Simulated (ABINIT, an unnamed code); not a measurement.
# A GW chain in ABINIT: LiCl (Fm-3m), part 2 of 2

Wanted: ground state, empty states, screening and self-energy for LiCl (Fm-3m).

ABINIT 10.8.3.22 (patched build); LDA and many-body steps on it, plane waves. Known limits of the many-body steps: not at the basis limit; coarse k mesh.

So far. Step 2 (Ground state): The gap is direct, at Γ. Step 3 (Bands along the symmetry lines): The gap is 5.985 eV, −0.004 eV from the run before at this level.

The database entry behind the starting cell differs from later determinations by our own check (0.1 to 0.3 % short, probably kX units), so it need not match the best structure at ambient conditions.

### 4. Empty states on the mesh, 4×4×4 mesh, 55 bands

Level of this step: DFT, LDA, plane waves, norm-conserving pseudopotentials (ABINIT).

The sums over transitions need many empty states on a uniform mesh; this step solves for them.

The input, run.abi:

```
acell 3*1.0 Angstrom
rprim 
  0.000000000000 2.564770000000 2.564770000000
  2.564770000000 0.000000000000 2.564770000000
  2.564770000000 2.564770000000 -0.000000000000
ntypat 2
znucl 3 17
natom 2
typat 1 2
xred 
  0.000000000000 0.000000000000 0.000000000000
  0.500000000000 0.500000000000 0.500000000000
pp_dirpath "pseudos"
pseudos "Li.upf, Cl.upf"
ecut 33
ngkpt 4 4 4
nshiftk 1
shiftk 0 0 0
kptopt 1
chksymbreak 0
iscf -2
irdden 1
istwfk *1
nband 55
nbdbuf 4
tolwfr 1e-09
nstep 60
prtvol 0
indata_prefix "in"
outdata_prefix "out"
tmpdata_prefix "tmp"
```

Launch:

```console
abinit run.abi > log
```

Numbers of over 12 decimals in the logs are rounded to 6 here.

The log of the run:

```text
.Version 10.8.3.22 of ABINIT. v10.8.2 released Aug 2026.

 Symmetries : space group Fm -3 m (#225); Bravais cF (face-center cubic)
[... echo of the input left out ...]
== DATASET  1 ==================================================================
-   mpi_nproc: 1, omp_nthreads: -1 (-1 if OMP is not activated)

--- !DatasetInfo
iteration_state: {dtset: 1, }
dimensions: {natom: 2, nkpt: 8, mband: 55, nsppol: 1, nspinor: 1, nspden: 1, mpw: 2085, }
cutoff_energies: {ecut:  33.0, pawecutdg:  -1.0, }
electrons: {nelect:   1.00000000E+01, charge:   0.00000000E+00, occopt:   1.00000000E+00, tsmear:   1.00000000E-02, }

 Real(R)+Recip(G) space primitive vectors, cartesian coordinates (Bohr,Bohr^-1):
 R(1)=  0.0000000  4.8467129  4.8467129  G(1)= -0.1031627  0.1031627  0.1031627
 R(2)=  4.8467129  0.0000000  4.8467129  G(2)=  0.1031627 -0.1031627  0.1031627
 R(3)=  4.8467129  4.8467129  0.0000000  G(3)=  0.1031627  0.1031627 -0.1031627
 Unit cell volume ucvol=  2.2770464E+02 bohr^3
 Angles (23,13,12)=  6.00000000E+01  6.00000000E+01  6.00000000E+01 degrees

 getcut: wavevector=  0.0000  0.0000  0.0000  ngfft=  36  36  36
         ecut(hartree)=     33.000   => boxcut(ratio)=   2.03104

--- Pseudopotential description ------------------------------------------------
- Li Generated using ONCVPSP code by D. R. Hamann
-  3.00000   3.00000  180309                  znucl, zion, pspdat
12 -1012 1 -1 1944                            pspcod,pspxc,lmax,lloc,mmax
     nproj     2     2     0
  pspatm : epsatm=    2.61415252
         --- l  ekb(1:nproj) -->
             0   -4.854561   -1.448487
             1   -2.179236   -0.444438
 pspatm: atomic psp has been read  and splines computed

- Cl Generated using ONCVPSP code by D. R. Hamann
- 17.00000   7.00000  180309                  znucl, zion, pspdat
12 -1012 2 -1 1016                            pspcod,pspxc,lmax,lloc,mmax
     nproj     2     2     2
  pspatm : epsatm=    8.88507506
         --- l  ekb(1:nproj) -->
             0    8.195043    0.715728
[...]
pspatm: atomic psp has been read  and splines computed

--------------------------------------------------------------------------------

================================================================================
 prteigrs : about to open file out_EIG
 Non-SCF case, kpt    1 (  0.00000  0.00000  0.00000), residuals and eigenvalues=
  8.04E-10  3.12E-11  4.16E-11  2.61E-10  4.07E-10  8.35E-11  5.81E-11  7.07E-11
  6.54E-10  1.18E-10  3.83E-10  7.53E-10  4.01E-11  3.58E-11  4.41E-11  1.15E-10
  1.17E-10  2.19E-10  4.03E-10  2.40E-10  2.59E-10  3.99E-10  8.18E-11  7.89E-11
[...]
7.46E-10  7.65E-10  5.97E-10  9.96E-10  9.34E-10  3.16E-08  6.12E-10
 -1.5565E+00 -4.8741E-01  3.0188E-03  3.0188E-03  3.0188E-03  2.2311E-01
  4.2866E-01  4.2866E-01  4.2866E-01  5.2225E-01  5.2225E-01  5.2225E-01
  5.2505E-01  5.2505E-01  5.9545E-01  9.7871E-01  1.0866E+00  1.0866E+00
[...]
2.0965E+00  2.1330E+00  2.1330E+00  2.1330E+00  2.2110E+00  2.2110E+00
  2.2110E+00  2.2530E+00  2.2530E+00  2.2618E+00  2.2618E+00  2.2618E+00
  2.2880E+00
 prteigrs : prtvol=0 or 1, do not print more k-points.

--- !ResultsGS
iteration_state: {dtset: 1, }
comment   : Summary of ground state results
lattice_vectors:
- [  0.0000000,   4.8467129,   4.8467129, ]
- [  4.8467129,   0.0000000,   4.8467129, ]
- [  4.8467129,   4.8467129,  -0.0000000, ]
lattice_lengths: [   6.85429,    6.85429,    6.85429, ]
lattice_angles: [ 60.000,  60.000,  60.000, ] # degrees, (23, 13, 12)
lattice_volume:   2.2770464E+02
convergence: {deltae:  0.000E+00, res2:  0.000E+00, residm:  9.789E-10, diffor:  0.000E+00, }
etotal    :  -2.36532230E+01
entropy   :   0.00000000E+00
fermie    :   3.01875738E-03
cartesian_stress_tensor: null
pressure_GPa: null
xred      :
- [  0.0000E+00,   0.0000E+00,   0.0000E+00, Li]
- [  5.0000E-01,   5.0000E-01,   5.0000E-01, Cl]
cartesian_forces: null
force_length_stats: {min: null, max: null, mean: null, }

 Integrated electronic density in atomic spheres:
 ------------------------------------------------
 Atom  Sphere_radius  Integrated_density
[...]
================================================================================

 ----iterations are completed or convergence reached----

 Mean square residual over all n,k,spin=   40.788E-11; max=  97.887E-11
 reduced coordinates (array xred) for    2 atoms
       0.000000000000      0.000000000000      0.000000000000
       0.500000000000      0.500000000000      0.500000000000

 cartesian coordinates (angstrom) at end:
    1      0.000000     0.000000     0.000000
    2      2.564770     2.564770     2.564770
 length scales=  1.889726125908  1.889726125908  1.889726125908 bohr
              =  1.000000000000  1.000000000000  1.000000000000 angstroms
 prteigrs : about to open file out_EIG
 Eigenvalues (hartree) for nkpt=   8  k points:
 kpt#   1, nband= 55, wtk=  0.01563, kpt=  0.0000  0.0000  0.0000 (reduced coord)
[...]
1.67013    1.79402    1.79402    1.79402    2.02579    2.02579    2.02579    2.06867
   2.09653    2.09653    2.09653    2.13303    2.13303    2.13303    2.21098    2.21098
   2.21098    2.25305    2.25305    2.26184    2.26184    2.26184    2.28803
 prteigrs : prtvol=0 or 1, do not print more k-points.

== END DATASET(S) ==============================================================
================================================================================

 -outvars: echo values of variables after computation  --------
            nband          55
             nkpt           8
          spgroup         225
 [... the other variables as echoed above ...]

 Calculation completed.
```

Numbers from this step:

| Item | Value |
| --- | --- |
| gap | 5.989 eV |
| k of the valence top | 0, 0, 0 |
| k of the conduction bottom | 0, 0, 0 |
| least direct gap | 5.989 eV |
| k points computed | 8 |
| lowest point of the top converged band, above the valence top | 61.2264 eV |

On this mesh the gap is 5.989 eV.

### 5. Screening, 4×4×4 mesh, 51 bands, screening to 119.7 eV

The RPA dielectric matrix is built and inverted for each q.

This step: RPA screening on LDA, plane waves, norm-conserving pseudopotentials.

run.abi: that of step 4 with these lines changed.

```diff
@@ -20,10 +20,11 @@
 chksymbreak 0
-iscf -2
-irdden 1
 istwfk *1
-nband 55
-nbdbuf 4
-tolwfr 1e-09
-nstep 60
-prtvol 0
+occopt 1
+irdwfk 1
+optdriver 3
+nband 51
+ecuteps 4.4
+inclvkb 2
+awtr 1
+symchi 1
 indata_prefix "in"
```

Launch:

```console
abinit run.abi > log
```

The log of the run:

```text
.Version 10.8.3.22 of ABINIT. v10.8.2 released Aug 2026.

 Symmetries : space group Fm -3 m (#225); Bravais cF (face-center cubic)
[... echo of the input left out ...]
== DATASET  1 ==================================================================
-   mpi_nproc: 1, omp_nthreads: -1 (-1 if OMP is not activated)

--- !DatasetInfo
iteration_state: {dtset: 1, }
dimensions: {natom: 2, nkpt: 8, mband: 51, nsppol: 1, nspinor: 1, nspden: 1, mpw: 2085, }
cutoff_energies: {ecut:  33.0, pawecutdg:  -1.0, }
electrons: {nelect:   1.00000000E+01, charge:   0.00000000E+00, occopt:   1.00000000E+00, tsmear:   1.00000000E-02, }

 SCREENING: Calculation of the susceptibility and dielectric matrices

 Based on a program developped by R.W. Godby, V. Olevano, G. Onida, and L. Reining.
 Incorporated in ABINIT by V. Olevano, G.-M. Rignanese, and M. Torrent.
.Using double precision arithmetic ; gwpc =  8

[... cell and pseudopotentials left out ...]
--------------------------------------------------------------------------------

 ==== K-mesh for the wavefunctions ====
 Number of points in the irreducible wedge :     8
[... list of points left out ...]
 Together with 48 symmetry operations and time-reversal symmetry
 yields    64 points in the full Brillouin Zone.

 ==== Q-mesh for the screening function ====
 Number of points in the irreducible wedge :     8
[... list of points left out ...]
 Together with 48 symmetry operations and time-reversal symmetry
 yields    64 points in the full Brillouin Zone.

 setmesh: FFT mesh size selected  =    24x   24x   24
          total number of points  =        13824

 vcoul_init : cutoff-mode = AUXILIARY_FUNCTION
 q-points for optical limit:   1
     1)      0.000010    0.000020    0.000030

- screening: taking advantage of time-reversal symmetry
- Maximum band index for partially occupied states nbvw = 5
- Remaining bands to be divided among processors   nbcw = 46
- Number of bands treated by each node ~46

 Number of electrons calculated from density =   10.0000; Expected =   10.0000
 average of density, n =  0.043917
 r_s =    1.7583
 omega_plasma =   20.2148 [eV]

 calculating chi0 at frequencies [eV] :
  1    0.000000E+00    0.000000E+00
  2    0.000000E+00    2.021481E+01

--------------------------------------------------------------------------------
  q-point number  1        q = ( 0.000000, 0.000000, 0.000000) [r.l.u.]
--------------------------------------------------------------------------------
[... chi0 elements left out ...]
 For q-point:  0.000010 0.000020 0.000030
  dielectric constant =   2.9954
  dielectric constant without local fields =   3.5098

  Average fulfillment of the sum rule on Im[epsilon] for q-point    1 :     65.57  [%]
[... wings left out ...]
  q-point number  2        q = ( 0.250000, 0.000000, 0.000000) [r.l.u.]
--------------------------------------------------------------------------------
[... chi0 elements left out ...]
  Average fulfillment of the sum rule on Im[epsilon] for q-point    2 :     76.97  [%]

 [... 6 further q-points ...]
```

This step gave:

```
ε∞ with local fields, on this mesh, along the program's q direction : 2.995
the same without local fields                                       : 3.510
plasma frequency                                                    : 20.21 eV
plane waves in the screening matrix                                 : 113
```

Local fields lower ε∞ by 15 %. On a Γ-centred mesh this coarse the value itself is usually too large, while a short band sum pulls it down.

### 6. Self-energy, 4×4×4 mesh, 51 bands, screening to 119.7 eV

The self-energy is evaluated for the states that the input lists, and the levels follow from it, in one-shot runs by the linearised quasiparticle equation.

This step: G0W0 on LDA, plane waves, norm-conserving pseudopotentials.

run.abi: that of step 5 with these lines changed.

```diff
@@ -23,8 +23,15 @@
 irdwfk 1
-optdriver 3
+optdriver 4
 nband 51
+gwcalctyp 0
+ecutsigx 33
+symsigma 1
+nkptgw 1
+kptgw 
+  0.0000000000 0.0000000000 0.0000000000
+bdgw 
+  3 9
 ecuteps 4.4
-inclvkb 2
-awtr 1
-symchi 1
+irdscr 1
+ppmodel 1
 indata_prefix "in"
```

Launch:

```console
abinit run.abi > log
```

The log of the run:

```text
.Version 10.8.3.22 of ABINIT. v10.8.2 released Aug 2026.

 Symmetries : space group Fm -3 m (#225); Bravais cF (face-center cubic)
[... echo of the input left out ...]
== DATASET  1 ==================================================================
-   mpi_nproc: 1, omp_nthreads: -1 (-1 if OMP is not activated)

--- !DatasetInfo
iteration_state: {dtset: 1, }
dimensions: {natom: 2, nkpt: 8, mband: 51, nsppol: 1, nspinor: 1, nspden: 1, mpw: 2085, }
cutoff_energies: {ecut:  33.0, pawecutdg:  -1.0, }
electrons: {nelect:   1.00000000E+01, charge:   0.00000000E+00, occopt:   1.00000000E+00, tsmear:   1.00000000E-02, }

 SIGMA: Calculation of the GW corrections

 Based on a program developped by R.W. Godby, V. Olevano, G. Onida, and L. Reining.
 Incorporated in ABINIT by V. Olevano, G.-M. Rignanese, and M. Torrent.
.Using double precision arithmetic ; gwpc =  8

[... cell and pseudopotentials left out ...]
--------------------------------------------------------------------------------

 ==== K-mesh for the wavefunctions ====
 Number of points in the irreducible wedge :     8
[... list of points left out ...]
 Together with 48 symmetry operations and time-reversal symmetry
 yields    64 points in the full Brillouin Zone.

 ==== Q-mesh for screening function ====
 Number of points in the irreducible wedge :     8
[... list of points left out ...]
 Together with 48 symmetry operations and time-reversal symmetry
 yields    64 points in the full Brillouin Zone.

 vcoul_init : cutoff-mode = AUXILIARY_FUNCTION
 q-points for optical limit:   1
     1)      0.000010    0.000020    0.000030
 setmesh: FFT mesh size selected  =    36x   36x   36
          total number of points  =        46656

 Number of electrons calculated from density =   10.0000; Expected =   10.0000
 average of density, n =  0.043917
 r_s =    1.7583
 omega_plasma =   20.2148 [eV]

 === KS Band Gaps ===
  >>>> For spin  1
   Minimum direct gap =   5.9890 [eV], located at k-point      :   0.0000  0.0000  0.0000
   Fundamental gap    =   5.9890 [eV], Top of valence bands at :   0.0000  0.0000  0.0000
                                       Bottom of conduction at :   0.0000  0.0000  0.0000
 SIGMA fundamental parameters:
 PLASMON POLE MODEL  1
 number of plane-waves for SigmaX                 2085
 number of plane-waves for SigmaC and W            113
 number of plane-waves for wavefunctions          2085
 number of bands                                    51
 number of independent spin polarizations            1
 number of spinorial components                      1
 number of k-points in IBZ                           8
 number of q-points in IBZ                           8
 number of symmetry operations                      48
 number of k-points in BZ                           64
 number of q-points in BZ                           64
 number of frequencies for dSigma/dE                 9
 frequency step for dSigma/dE [eV]                0.25
 number of omega for Sigma on real axis              0
 max omega for Sigma on real axis  [eV]           0.00
 zcut for avoiding poles [eV]                     0.10

 EPSILON^-1 parameters (SCR file):
 dimension of the eps^-1 matrix on file            113
 dimension of the eps^-1 matrix used               113
 number of plane-waves for wavefunctions          2085
 number of bands                                    51
 number of q-points in IBZ                           8
 number of frequencies                               2
 number of real frequencies                          1
 number of imag frequencies                          1

 matrix elements of self-energy operator (all in [eV])

 Perturbative Calculation

--- !SelfEnergy_ee
iteration_state: {dtset: 1, }
kpoint     : [   0.000,    0.000,    0.000, ]
spin       : 1
KS_gap     :    5.989
QP_gap     :    8.848
Delta_QP_KS:    2.859
data: !SigmaeeData |
     Band     E0 <VxcDFT>   SigX SigC(E0)      Z dSigC/dE  Sig(E)    E-E0       E
        3   0.082 -14.528 -18.906   2.334   0.802  -0.247 -16.167  -1.639  -1.557
        4   0.082 -14.528 -18.906   2.334   0.802  -0.247 -16.167  -1.639  -1.557
        5   0.082 -14.528 -18.906   2.334   0.802  -0.247 -16.167  -1.639  -1.557
        6   6.071  -9.728  -4.830  -3.451   0.843  -0.186  -8.508   1.220   7.291
        7  11.664  -9.876  -4.327  -3.599   0.834  -0.199  -8.249   1.626  13.291
        8  11.664  -9.876  -4.327  -3.599   0.834  -0.199  -8.249   1.626  13.291
        9  11.664  -9.876  -4.327  -3.599   0.834  -0.199  -8.249   1.626  13.291

== END DATASET(S) ==============================================================
================================================================================

 -outvars: echo values of variables after computation  --------
           etotal      0.0000000000E+00
            nband          51
             nkpt           8
          spgroup         225
 [... the other variables as echoed above ...]

 Calculation completed.
```

Numbers from this step:

| Item | Value |
| --- | --- |
| G0W0 gap on the points computed | 8.848 eV |
| starting gap on the mesh | 5.989 eV |
| k of the valence top | 0, 0, 0 |
| k of the conduction bottom | 0, 0, 0 |
| Z at the valence top | 0.802 |
| Z at the conduction bottom | 0.843 |
| least direct G0W0 gap on the computed points | 8.848 eV |

The gap on the mesh goes from 5.99 eV to 8.85 eV, a correction of +2.86 eV.

Limits: finite bands, cutoff and mesh; coarse k mesh. v1 is the top filled band, c1 the lowest empty one. The levels before and after the correction (eV, zero at the valence-band top of each column):

```tsv
	conduction bottom	valence top
Kohn-Sham	5.99	0.00
G0W0	8.85	0.00
```

```tsv
	level	energy (eV)
Kohn-Sham	Γ v3-v1	0.000
Kohn-Sham	Γ c1	5.989
Kohn-Sham	Γ c2-c4	11.582
G0W0	Γ v3-v1	0.000
G0W0	Γ c1	8.848
G0W0	Γ c2-c4	14.848
```

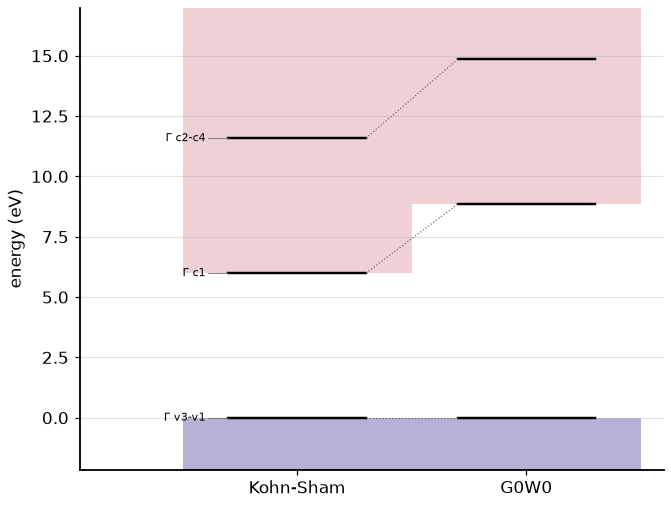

Levels before and after the correction. Shaded: valence and conduction bands.

### 8. Summary of results

```
LDA gap              : 5.99 eV, indirect (only 4 meV under the direct gap)
G0W0 gap on the mesh : 8.85 eV
GW settings          : 4×4×4 mesh, 51 bands, screening to 119.7 eV, Godby-Needs plasmon pole
known limits         : not at the basis limit; coarse k mesh
```

In words: G0W0 moves the gap on the mesh from 5.99 eV to 8.85 eV (+2.86 eV), with Z of 0.80 and 0.84 at the edges. Local fields lower the RPA ε∞ on this mesh from 3.51 to 3.00; a Γ-centred mesh this coarse tends to raise both, most where the direct gap is narrow, while a short band sum lowers them. Only 1 of the mesh's irreducible points was corrected, so a valley elsewhere could overtake. Bands and cutoff are finite, so the gap is not at the basis limit. The miss can reach some tenths of an eV and take either sign; the mesh is an error of its own. In the G0W0 run levels were corrected at 1 k point alone, so a gap called «on the mesh» is the least over those, and an edge elsewhere would be missed. The 4×4×4 mesh is coarse for this cell, which bears on the long-range parts of exchange and screening.

[Paths, hosts, dates, memory and timing lines, banners, echoed tables and standing remarks are left out of the program output.]

[Logs are printed without paths, hosts, clocks, repeated set-up lines and the standing remarks that a program may print on its own settings, such as how far it seeks lower states.]

[Runs of the session that timed out or met a known fault of the program may be left out.]

[Hosts, paths, dates, database ids (printed as entryN), source tags and the programs' standing remarks are cut or masked in the printed files.]

[G0W0 gaps are taken among the corrected bands and points alone; a level outside them can change the order at an edge.]

[Where the unnamed code stands beside ABINIT at settings called matched, ABINIT's density can come from a denser mesh and the files from another edition; pairs whose starting gaps differed by over 0.03 eV were left out, so agreement reads better than it is.]
